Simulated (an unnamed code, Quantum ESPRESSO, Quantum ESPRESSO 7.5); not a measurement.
**Ni(111), 5 layers against a metal electrode**

How does the Fermi level of Ni(111), 5 layers move as charge is added against a counter-electrode?

Method: plane-wave DFT, PBEsol, GBRV ultrasoft pseudopotentials (geometry by the unnamed code with PAW datasets; geometry under PBE), in Quantum ESPRESSO 7.5.

**Measured values to reproduce.**

For Ni (clean (111) face), “Anisotropic work function of elemental crystals” (2019, arxiv:1902.07811) quotes earlier work: work function (clean (111) face) 5.36 eV.

## Step 1: Set-up

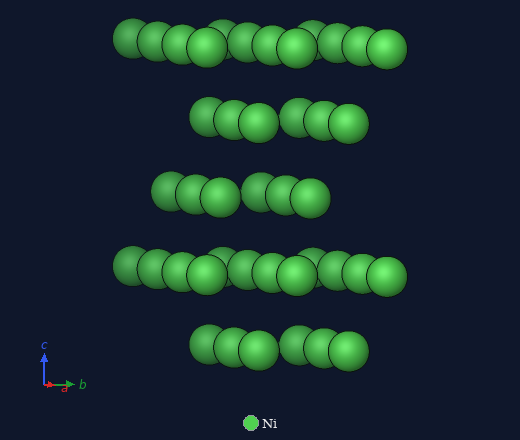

Start, viewed from the side, with the c axis up; nickel green. 3×2×1 cells are drawn. Some periodic images of atoms are drawn too.

The cell holds 5 atoms: 5 Ni. Cell: a = 2.489 Å, b = 2.489 Å, c = 23.129 Å, α = 90.0°, β = 90.0°, γ = 60.0°. It derives from Ni. Vacuum lies along c.

Structure file:

```cif
data_structure
_symmetry_space_group_name_H-M 'P 1'
_symmetry_Int_Tables_number 1
_cell_length_a 2.4890
_cell_length_b 2.4890
_cell_length_c 23.1291
_cell_angle_alpha 90.000
_cell_angle_beta 90.000
_cell_angle_gamma 60.000
_cell_volume 124.09
loop_
_atom_site_label
_atom_site_type_symbol
_atom_site_fract_x
_atom_site_fract_y
_atom_site_fract_z
_atom_site_occupancy
Ni1 Ni 0.66667 0.66667 0.32427 1
Ni2 Ni 0.00000 0.00000 0.41213 1
Ni3 Ni 0.33333 0.33333 0.50000 1
Ni4 Ni 0.66667 0.66667 0.58787 1
Ni5 Ni 0.00000 0.00000 0.67573 1
```

## Step 2: Geometry from the unnamed code

The geometry comes first, from a plane-wave PAW code, so that the later runs on this slab share one structure.

Input file input.yaml:

```yaml
crystal:
  lattice:
    - [2.4890158698, 0.0, 0.0]
    - [1.2445079349, 2.1555509736, 0.0]
    - [0.0, 0.0, 23.1290917902]
  atoms:
    - { symbol: Ni, position: [0.6666666667, 0.6666666667, 0.3242669478], spin: 0.7 }
    - { symbol: Ni, position: [0.0, 0.0, 0.4121334739], spin: 0.7 }
    - { symbol: Ni, position: [0.3333333333, 0.3333333333, 0.5], spin: 0.7 }
    - { symbol: Ni, position: [0.6666666667, 0.6666666667, 0.5878665261], spin: 0.7 }
    - { symbol: Ni, position: [0.0, 0.0, 0.6757330522], spin: 0.7 }
magnetization:
  spin_polarized: true
kpoints:
  mp_grid: { grid: [12, 12, 1] }
hamiltonian:
  xc: pbe
scf:
  occupations: { method: fermi_dirac, width: 0.1 }
  convergence: { dr2_threshold: 1.0e-08 }
efield:
  axis: 3
  dipole_correction: true
  ramp_position: 0.97
  ramp_width: 0.04
relax:
  f_tol: 0.01
  constraints: [{ sites: [0, 1, 2] }]
output:
  write_potential: true
  write_density: true
  volumetric_format: npy
```

Run with:

```console
dft run input.yaml --threads 8 --pin off --max-ram 16384MiB --backend cpu --events-out ev --progress --plain --runs-dir out
```

Numbers of over 12 decimals in the logs are rounded to 6 here.

Log:

```text
Engine: dft, x86_64-unknown-linux-gnu
Pseudopotentials: kind: paw
Pseudopotential: Ni, paw, valence charge 18, recommended cutoff 420 eV (normal), Ni.paw
Functional definition: PBE
  parameter kappa = 0.804
  parameter beta = 0.066725
  exchange = pbe_x(kappa = kappa, mu = beta*pi^2/3)
  correlation = pbe_c(beta = beta)
Crystal: 5 atoms, lattice volume = 124.092 Å³
Basis set: ecut = 420 eV, 2339 PW (Γ), exchange–correlation on 36×36×320 points (8 copies of the dense FFT grid, shifted against one another)
Bands: 57, of which v1, the nominal top of the filled ones, is band 45 counted from 1 (44 counted from 0)
Symmetry: 6 space group operations
k-points: 19 of 144 (time reversal used)
Non-local potential: Ni, projectors of the file, l = 0: 3, l = 1: 2, l = 2: 3, l = 3: 1
PAW form: soft (Blöchl's): semilocal exchange-correlation on the pseudo side does not see the compensation charge
PAW one-centre angular grid: Ni, 590 points (default); XC on 64 Gauss nodes
Initial density: superposition of atomic densities (neutral atoms: chi_scale 0, normalization atom)
Starting moments: Σ|m| = 3.5 μB on 5 of 5 sites
Initial wavefunctions: pseudopotential atomic-orbital guess
Functional: x = pbe(κ = 0.804, μ = 0.219515), c = pbe(β = 0.066725)
SCF iter   1: F=—  HF=-29192.934528 eV  |F-HF|=—  |Δ(HF+E_count)|=         —  Δρ=3.51e-2 (↑1.18e-2 ↓3.51e-2)  dr2=3.48e0  dr2_m=3.33e-1  M=3.728 μB ∫|m|=3.909 μB  β_m=1.00  ethr=3.10e-3  p=-0.000 e·Å  D=-1.26e-6 V/Å  ΔV_dip=0.00 eV  dr2_dipole=6.76e-8  V_vac-E_F(+/−)=7.31/7.31 eV  ⟨swp⟩=9.4  Hψ=10226  notcnv=0  defer=32
Mixer restart at iter 1: flushing history
efield: sawtooth ramp at fractional position 0.9700 (set: `efield.ramp_position`, or a place that a band, a saddle search or an elastic batch's reference lends), width 0.0400; the density the first Hamiltonian is built on has a dipole p = -0.000 e·Å; the dipole correction subtracts the counter field D = -1.26e-6 V/Å, which shifts the + side's vacuum level by +0.00 eV against the − side's; the planar-averaged density in the ramp window peaks in size at 2.4e-6 e/Å³
preconditioner: auto → LDOS  [metal: Δε(μ)=0.030 eV  Ē_g=7.792 eV  σ=0.100 eV  W_gap=0.07  n_scr=18 (ndim 8)  ℏωp=23.6 eV  f_vac=0.510  D(μ)=9.55/eV (n_scr^D=128)]
spin=Collinear: LDOS preconditioning applied to the charge; magnetization (m = ρ↑ − ρ↓) channel mixes plain (no charge-response kernel on spin).
SCF iter   2: F=—  HF=-29193.430251 eV  |F-HF|=—  |Δ(HF+E_count)|=   4.96e-1  Δρ=1.45e-2 (↑1.45e-2 ↓1.11e-2)  dr2=5.71e-1  dr2_m=8.01e-3  M=3.653 μB ∫|m|=4.020 μB  β_m=0.31  ethr=3.10e-3  p=0.000 e·Å  D=3.57e-5 V/Å  ΔV_dip=-0.00 eV  dr2_dipole=4.69e-7  V_vac-E_F(+/−)=6.44/6.44 eV  ⟨swp⟩=2.3  Hψ=3660  notcnv=0  defer=90
density mixer auto → msr1: a metal under ldos (density of states about μ 3.88 of a free-electron gas's, 18 screened modes)
SCF iter   3: F=—  HF=-29195.122251 eV  |F-HF|=—  |Δ(HF+E_count)|=    1.69e0  Δρ=7.24e-3 (↑7.24e-3 ↓5.83e-3)  dr2=1.45e-1  dr2_m=5.95e-3  M=3.645 μB ∫|m|=4.037 μB  β_m=0.49  ethr=6.34e-4  p=-0.000 e·Å  D=-2.76e-6 V/Å  ΔV_dip=0.00 eV  dr2_dipole=3.40e-6  V_vac-E_F(+/−)=6.01/6.01 eV  ⟨swp⟩=2.7  Hψ=3550  notcnv=0  defer=89
SCF iter   4: F=—  HF=-29197.032215 eV  |F-HF|=—  |Δ(HF+E_count)|=         —  Δρ=7.41e-3 (↑5.33e-3 ↓7.41e-3)  dr2=1.28e-1  dr2_m=3.37e-3  M=3.540 μB ∫|m|=4.013 μB  β_m=0.49  ethr=1.61e-4  p=-0.000 e·Å  D=-1.85e-5 V/Å  ΔV_dip=0.00 eV  dr2_dipole=2.21e-6  V_vac-E_F(+/−)=5.42/5.42 eV  ⟨swp⟩=3.2  Hψ=4660  notcnv=0  defer=85
SCF iter   5: F=—  HF=-29197.364267 eV  |F-HF|=—  |Δ(HF+E_count)|=   3.32e-1  Δρ=5.15e-3 (↑2.22e-3 ↓5.15e-3)  dr2=4.47e-2  dr2_m=4.10e-3  M=3.452 μB ∫|m|=3.932 μB  β_m=0.75  ethr=1.42e-4  p=-0.000 e·Å  D=-2.57e-5 V/Å  ΔV_dip=0.00 eV  dr2_dipole=2.04e-7  V_vac-E_F(+/−)=5.26/5.26 eV  ⟨swp⟩=2.2  Hψ=3485  notcnv=0  defer=90
SCF iter   6: F=—  HF=-29197.449766 eV  |F-HF|=—  |Δ(HF+E_count)|=   8.55e-2  Δρ=2.62e-3 (↑2.01e-3 ↓2.62e-3)  dr2=1.46e-2  dr2_m=7.87e-4  M=3.384 μB ∫|m|=3.867 μB  β_m=0.75  ethr=4.97e-5  p=-0.000 e·Å  D=-3.31e-5 V/Å  ΔV_dip=0.00 eV  dr2_dipole=8.07e-7  V_vac-E_F(+/−)=5.12/5.12 eV  ⟨swp⟩=2.1  Hψ=3576  notcnv=0  defer=96
SCF iter   7: F=—  HF=-29197.449838 eV  |F-HF|=—  |Δ(HF+E_count)|=   7.17e-5  Δρ=2.18e-3 (↑1.27e-3 ↓2.18e-3)  dr2=9.63e-3  dr2_m=3.00e-4  M=3.372 μB ∫|m|=3.854 μB  β_m=0.59  ethr=1.62e-5  p=0.000 e·Å  D=2.81e-6 V/Å  ΔV_dip=-0.00 eV  dr2_dipole=4.37e-7  V_vac-E_F(+/−)=5.09/5.09 eV  ⟨swp⟩=2.0  Hψ=4153  notcnv=0  defer=100
SCF iter   8: F=—  HF=-29197.447014 eV  |F-HF|=—  |Δ(HF+E_count)|=   2.82e-3  Δρ=5.15e-4 (↑4.02e-4 ↓5.15e-4)  dr2=3.26e-4  dr2_m=9.98e-5  M=3.375 μB ∫|m|=3.859 μB  β_m=0.66  ethr=1.07e-5  p=0.000 e·Å  D=1.89e-6 V/Å  ΔV_dip=-0.00 eV  dr2_dipole=2.18e-7  V_vac-E_F(+/−)=5.07/5.07 eV  ⟨swp⟩=2.2  Hψ=3517  notcnv=0  defer=99
SCF iter   9: F=—  HF=-29197.447082 eV  |F-HF|=—  |Δ(HF+E_count)|=   6.87e-5  Δρ=3.10e-4 (↑1.43e-4 ↓3.10e-4)  dr2=1.70e-4  dr2_m=1.81e-5  M=3.377 μB ∫|m|=3.862 μB  β_m=0.67  ethr=3.62e-7  p=-0.000 e·Å  D=-8.83e-6 V/Å  ΔV_dip=0.00 eV  dr2_dipole=7.87e-8  V_vac-E_F(+/−)=5.07/5.07 eV  ⟨swp⟩=2.9  Hψ=4459  notcnv=0  defer=99
SCF iter  10: F=—  HF=-29197.447078 eV  |F-HF|=—  |Δ(HF+E_count)|=   4.78e-6  Δρ=1.17e-4 (↑5.15e-5 ↓1.17e-4)  dr2=1.64e-5  dr2_m=3.83e-6  M=3.376 μB ∫|m|=3.863 μB  β_m=0.66  ethr=1.89e-7  p=-0.000 e·Å  D=-3.18e-7 V/Å  ΔV_dip=0.00 eV  dr2_dipole=1.75e-10  V_vac-E_F(+/−)=5.06/5.06 eV  ⟨swp⟩=2.0  Hψ=2757  notcnv=0  defer=99
SCF iter  11: F=—  HF=-29197.447076 eV  |F-HF|=—  |Δ(HF+E_count)|=   1.58e-6  Δρ=2.01e-5 (↑1.67e-5 ↓2.01e-5)  dr2=1.31e-6  dr2_m=1.32e-7  M=3.376 μB ∫|m|=3.863 μB  β_m=0.72  ethr=1.82e-8  p=-0.000 e·Å  D=-7.02e-6 V/Å  ΔV_dip=0.00 eV  dr2_dipole=9.44e-8  V_vac-E_F(+/−)=5.06/5.06 eV  ⟨swp⟩=2.0  Hψ=3233  notcnv=0  defer=100
SCF iter  12: F=—  HF=-29197.447076 eV  |F-HF|=—  |Δ(HF+E_count)|=   2.99e-7  Δρ=1.37e-5 (↑9.19e-6 ↓1.37e-5)  dr2=5.03e-7  dr2_m=3.74e-8  M=3.376 μB ∫|m|=3.863 μB  β_m=0.64  ethr=1.46e-9  p=0.000 e·Å  D=4.99e-6 V/Å  ΔV_dip=-0.00 eV  dr2_dipole=1.05e-7  V_vac-E_F(+/−)=5.06/5.06 eV  ⟨swp⟩=2.1  Hψ=3412  notcnv=0  defer=100
SCF iter  13: F=—  HF=-29197.447076 eV  |F-HF|=—  |Δ(HF+E_count)|=   2.07e-8  Δρ=8.14e-6 (↑4.24e-6 ↓8.14e-6)  dr2=9.54e-8  dr2_m=1.36e-8  M=3.376 μB ∫|m|=3.863 μB  β_m=0.58  ethr=5.59e-10  p=-0.000 e·Å  D=-3.93e-6 V/Å  ΔV_dip=0.00 eV  dr2_dipole=3.85e-10  V_vac-E_F(+/−)=5.06/5.06 eV  ⟨swp⟩=2.1  Hψ=3215  notcnv=0  defer=100
[...]
SCF iter   4: F=—  HF=-29197.449183 eV  |F-HF|=—  |Δ(HF+E_count)|=   4.53e-5  Δρ=1.53e-4 (↑1.44e-4 ↓1.53e-4)  dr2=3.72e-5  dr2_m=1.57e-5  M=3.380 μB ∫|m|=3.866 μB  β_m=0.45  ethr=1.97e-7  p=0.001 e·Å  D=7.53e-4 V/Å  ΔV_dip=-0.02 eV  dr2_dipole=2.48e-6  V_vac-E_F(+/−)=5.04/5.06 eV  ⟨swp⟩=1.7  Hψ=2547  notcnv=0  defer=100
SCF iter   5: F=—  HF=-29197.449192 eV  |F-HF|=—  |Δ(HF+E_count)|=   8.97e-6  Δρ=6.92e-5 (↑5.70e-5 ↓6.92e-5)  dr2=4.17e-6  dr2_m=3.93e-6  M=3.379 μB ∫|m|=3.865 μB  β_m=0.59  ethr=4.13e-8  p=0.000 e·Å  D=5.49e-4 V/Å  ΔV_dip=-0.01 eV  dr2_dipole=2.10e-6  V_vac-E_F(+/−)=5.05/5.06 eV  ⟨swp⟩=2.1  Hψ=3736  notcnv=0  defer=100
SCF iter   6: F=—  HF=-29197.449196 eV  |F-HF|=—  |Δ(HF+E_count)|=   4.50e-6  Δρ=4.14e-5 (↑4.14e-5 ↓4.10e-5)  dr2=6.33e-6  dr2_m=4.40e-7  M=3.379 μB ∫|m|=3.865 μB  β_m=0.53  ethr=4.64e-9  p=0.000 e·Å  D=4.20e-4 V/Å  ΔV_dip=-0.01 eV  dr2_dipole=2.78e-7  V_vac-E_F(+/−)=5.05/5.06 eV  ⟨swp⟩=2.7  Hψ=4102  notcnv=0  defer=100
SCF iter   7: F=—  HF=-29197.449196 eV  |F-HF|=—  |Δ(HF+E_count)|=   4.24e-7  Δρ=1.56e-5 (↑1.56e-5 ↓1.51e-5)  dr2=1.26e-6  dr2_m=1.64e-7  M=3.378 μB ∫|m|=3.864 μB  β_m=0.52  ethr=4.64e-9  p=0.000 e·Å  D=3.66e-4 V/Å  ΔV_dip=-0.01 eV  dr2_dipole=4.94e-7  V_vac-E_F(+/−)=5.05/5.06 eV  ⟨swp⟩=2.1  Hψ=3587  notcnv=0  defer=100
SCF iter   8: F=—  HF=-29197.449196 eV  |F-HF|=—  |Δ(HF+E_count)|=   1.20e-7  Δρ=9.04e-6 (↑8.14e-6 ↓9.04e-6)  dr2=1.14e-7  dr2_m=6.31e-8  M=3.378 μB ∫|m|=3.864 μB  β_m=0.59  ethr=1.40e-9  p=0.000 e·Å  D=3.65e-4 V/Å  ΔV_dip=-0.01 eV  dr2_dipole=1.51e-8  V_vac-E_F(+/−)=5.05/5.06 eV  ⟨swp⟩=2.0  Hψ=3073  notcnv=0  defer=100
SCF iter   9: F=—  HF=-29197.449196 eV  |F-HF|=—  |Δ(HF+E_count)|=   1.08e-7  Δρ=5.48e-6 (↑5.48e-6 ↓4.23e-6)  dr2=1.29e-7  dr2_m=1.41e-8  M=3.378 μB ∫|m|=3.864 μB  β_m=0.54  ethr=1.26e-10  p=0.000 e·Å  D=3.59e-4 V/Å  ΔV_dip=-0.01 eV  dr2_dipole=3.47e-8  V_vac-E_F(+/−)=5.05/5.06 eV  ⟨swp⟩=2.9  Hψ=4297  notcnv=0  defer=100
SCF iter  10: F=—  HF=-29197.449196 eV  |F-HF|=—  |Δ(HF+E_count)|=   6.09e-9  Δρ=3.95e-6 (↑1.46e-6 ↓3.95e-6)  dr2=2.35e-8  dr2_m=3.28e-9  M=3.378 μB ∫|m|=3.864 μB  β_m=0.48  ethr=1.26e-10  p=0.000 e·Å  D=3.59e-4 V/Å  ΔV_dip=-0.01 eV  dr2_dipole=2.88e-9  V_vac-E_F(+/−)=5.05/5.06 eV  ⟨swp⟩=2.0  Hψ=3057  notcnv=0  defer=100
SCF iter  11: F=—  HF=-29197.449196 eV  |F-HF|=—  |Δ(HF+E_count)|=   5.21e-9  Δρ=1.26e-6 (↑1.26e-6 ↓9.03e-7)  dr2=2.11e-9  dr2_m=8.32e-10  M=3.378 μB ∫|m|=3.864 μB  β_m=0.48  ethr=2.62e-11  p=0.000 e·Å  D=3.57e-4 V/Å  ΔV_dip=-0.01 eV  dr2_dipole=3.33e-10  V_vac-E_F(+/−)=5.05/5.06 eV  ⟨swp⟩=2.5  Hψ=3578  notcnv=0  defer=100
SCF iter  12: F=—  HF=-29197.449196 eV  |F-HF|=—  |Δ(HF+E_count)|=  3.35e-10  Δρ=8.52e-7 (↑8.52e-7 ↓5.55e-7)  dr2=1.76e-9  dr2_m=4.03e-10  M=3.378 μB ∫|m|=3.864 μB  β_m=0.66  ethr=2.34e-12  p=0.000 e·Å  D=3.59e-4 V/Å  ΔV_dip=-0.01 eV  dr2_dipole=1.48e-10  V_vac-E_F(+/−)=5.05/5.06 eV  ⟨swp⟩=2.2  Hψ=3220  notcnv=0  defer=100
SCF iter  13: F=—  HF=-29197.449196 eV  |F-HF|=—  |Δ(HF+E_count)|=   1.06e-9  Δρ=2.16e-6 (↑3.98e-7 ↓2.16e-6)  dr2=1.37e-8  dr2_m=1.24e-9  M=3.378 μB ∫|m|=3.864 μB  β_m=0.69  ethr=1.96e-12  p=0.000 e·Å  D=3.61e-4 V/Å  ΔV_dip=-0.01 eV  dr2_dipole=2.13e-9  V_vac-E_F(+/−)=5.05/5.06 eV  ⟨swp⟩=2.5  Hψ=3313  notcnv=0  defer=100
SCF iter  14: F=-29197.449196 eV  HF=-29197.449196 eV  |F-HF|=2.08e-9  |Δ(HF+E_count)|=  4.51e-10  Δρ=1.11e-6 (↑4.52e-7 ↓1.11e-6)  dr2=2.34e-9  dr2_m=1.76e-10  M=3.378 μB ∫|m|=3.864 μB  ethr=1.96e-12  p=0.000 e·Å  D=3.62e-4 V/Å  ΔV_dip=-0.01 eV  dr2_dipole=8.19e-11  V_vac-E_F(+/−)=5.05/5.06 eV  ⟨swp⟩=6.0  Hψ=13414  notcnv=0
SCF 3 converged in 14 iterations: F = -29197.449196 eV  dr2 = 2.34e-9
relax step   3: F+E_penalty+E_count = -29197.44919610 eV  Δ(F+E_penalty+E_count) = -7.354e-4 eV  max|allowed force component| = 2.862e-3 eV/Å  Δτ_max = 0.0165 Å  (14 SCF iters, accepted)
NSCF: frozen V_eff on 19 k-points
the band table was solved once a step of the walk had ended and its energy, with any forces and stress, was formed, with the checks that follow a solve (10805 applications of the Hamiltonian). They found nothing against the state; the energy, forces and stress were not computed again (output.eigenvalues in the input reference)
WARN: The output density's exchange-correlation potential varies sharply where the density is thin. Do not read a vacuum level from v_tot or v_xc, or from such a field of the output density. On a cell that repeats whose density bears no net charge and no dipole along the vacuum's axis use v_es (v_loc + v_h of the components); under efield.dipole_correction with no amplitude use v_es + v_field, which holds any externa [...]
SCF converged after 14 iterations
Magnetization: 3.3781 μB (46.6890 up, 43.3110 down)
Absolute magnetization: 3.8677 μB (∫|ρ↑−ρ↓|, with the PAW one-centre terms)
Spin contamination: 0.0468 ħ² per cell (⟨S²⟩ above its minimum at these occupations)
Per-site moments (μB) at R_I (Å): [(0.722621, 1.026719), (0.725378, 1.026719), (0.683879, 1.026419), (0.725982, 1.017241), (0.724179, 1.017241)]
Free energy (F): -29197.449196 eV
Harris-Foulkes:  -29197.449196 eV  (|F-HF|=2.08e-9)
Internal energy: -29197.166266 eV  (E = F + TS)
E sigma→0 (E₀):  -29197.307731 eV
Entropy (-TS):   -0.282931 eV (-56.586 meV/atom)
Fermi energy:    5.190218 eV
Dipole field:    D = 0.000377 V/Å  (p = 0.000259 e·Å, saw-weighted, corrected)
Work function:   Φ+ = 5.0512 eV   Φ− = 5.0599 eV
Levels:          The Fermi level and band energies are counted from a zero that moves with the ramp; work functions are not
--- Per-component energies (eV) ---
  E_band       = -2579.926578
  E_kinetic    = 1408.029408
  E_local      = -187509.740565  (includes V_loc(G=0)·N_el)
  E_nonlocal   = 3182.900723
  E_hartree    = 91757.237264
  E_xc         = -421.094885
  E_vxc        = -542.725452  (∫ρ·V_xc dr)
  E_paw        = -8152.355148  (= ΣΔE_a)
  E_vpaw       = -2632.859377  (= ΣTr[D̂ρ^β])
  E_aug_tail   = 0.002675  (compensation charges beyond the density's cutoff)
  E_efield     = 0.000000  (sawtooth field / dipole correction)
  E_vefield    = -0.007653  (∫n·V_field dr)
  E_ewald      = 70537.854261
  E_smearing   = -0.282931  (= −TS)
  E_closure    = -0.000000  (closes the sum)
  Σ components = -29197.449196   (vs F -29197.449196, Δ=0.00e0)
--- Forces (eV/Å), atoms counted from 1 ---
  atom   1  Ni     0.00000000     0.00000000     0.14989484
  atom   2  Ni    -0.00000000    -0.00000000    -0.13477707
  atom   3  Ni    -0.00000000     0.00000000    -0.01545765
  atom   4  Ni     0.00000000     0.00000000    -0.00252293
  atom   5  Ni     0.00000000    -0.00000000     0.00286238
  max |Σ_I F_I| component: 4.25e-7 eV/Å
--- Band table (eV; the first three rows and the last of 38) ---
  k-point 0 ↑: bands = [... 41 lower, 3.9147, 3.9147, 4.1554, 4.1554, 4.4375, 4.4375, 4.5503, 4.5503, ... 8 higher]
  k-point 1 ↑: bands = [... 41 lower, 3.9412, 3.9465, 3.9502, 4.0766, 4.1613, 4.4383, 4.4549, 4.5553, ... 8 higher]
  k-point 2 ↑: bands = [... 41 lower, 3.7137, 3.7846, 3.9503, 4.1713, 4.1713, 4.4379, 4.5678, 4.9810, ... 8 higher]
  k-point 18 ↓: bands = [... 41 lower, 5.1660, 5.2673, 5.2954, 5.2961, 10.2049, 10.2113, 10.4185, 10.5668, ... 8 higher]
--- Relaxed structure (3 steps of the walk, 3 accepted, 0 SCFs on fresh bases) ---
  F+E_penalty+E_count = -29197.44919610 eV   max|allowed force component| = 2.862e-3 eV/Å
  atoms:
    - { symbol: Ni, position: [0.666667, 0.666667, 0.3242669478] }
    - { symbol: Ni, position: [0.0, 0.0, 0.4121334739] }
    - { symbol: Ni, position: [0.333333, 0.333333, 0.5] }
    - { symbol: Ni, position: [0.666667, 0.666667, 0.587828] }
    - { symbol: Ni, position: [-1.4987329584730117e-18, 0, 0.674475] }
```

Run time: 28 s. Hardware: 8 threads of Intel Xeon Platinum 8259CL at 2.50GHz (Skylake/Cascade Lake), shared host; peak memory 0.78 GiB.

Step by step:

```tsv
step	energy less that of the first step (eV)	largest force component (eV/Å)
1	0.0000	0.1500
2	-0.0014	0.0897
3	-0.0021	0.0029
```

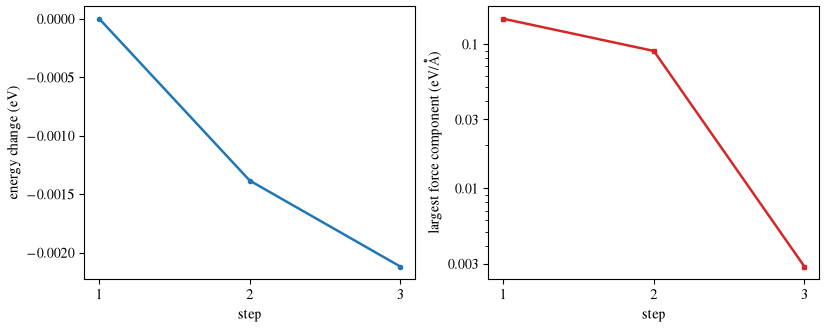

Energy and largest force along the relaxation.

The atoms that moved most (Å):

```tsv
atom	dx	dy	dz	length
Ni5	0.000	0.000	-0.029	0.029
```

The relaxed structure:

```cif
data_structure
_symmetry_space_group_name_H-M 'P 1'
_symmetry_Int_Tables_number 1
_cell_length_a 2.4890
_cell_length_b 2.4890
_cell_length_c 23.1291
_cell_angle_alpha 90.000
_cell_angle_beta 90.000
_cell_angle_gamma 60.000
_cell_volume 124.09
loop_
_atom_site_label
_atom_site_type_symbol
_atom_site_fract_x
_atom_site_fract_y
_atom_site_fract_z
_atom_site_occupancy
Ni1 Ni 0.66667 0.66667 0.32427 1
Ni2 Ni 0.00000 0.00000 0.41213 1
Ni3 Ni 0.33333 0.33333 0.50000 1
Ni4 Ni 0.66667 0.66667 0.58783 1
Ni5 Ni 0.00000 0.00000 0.67447 1
```

 Held were the atoms numbered 1, 2 and 3; the forces quoted are those on the free ones.

Numbers from this step:

* free energy: -29197.4492 eV
* energy at zero smearing: -29197.3077 eV
* smearing term TS: 0.2829 eV
* Fermi energy: 5.190 eV
* magnetization: 3.378 μB
* absolute magnetization: 3.868 μB
* site moments: 0.7226, 0.7254, 0.6839, 0.7260, 0.7242 μB
* symmetry operations: 6
* work function of the upper face: 5.051 eV
* work function of the lower face: 5.060 eV
* dipole along the normal: 2.59e-4 e·Å

[end of part 1 of 7]

[Logs are printed without paths, hosts, clocks, repeated set-up lines and the standing remarks that a program may print on its own settings, such as how far it seeks lower states.]

[Hosts, paths, dates, database ids (printed as entryN), source tags and the programs' standing remarks are cut or masked in the printed files.]

[Maps of the electrostatic potential energy from the unnamed code leave out the sawtooth potential of an applied field or a dipole correction, so their vacuum need not be flat; planar profiles and work functions include it.]
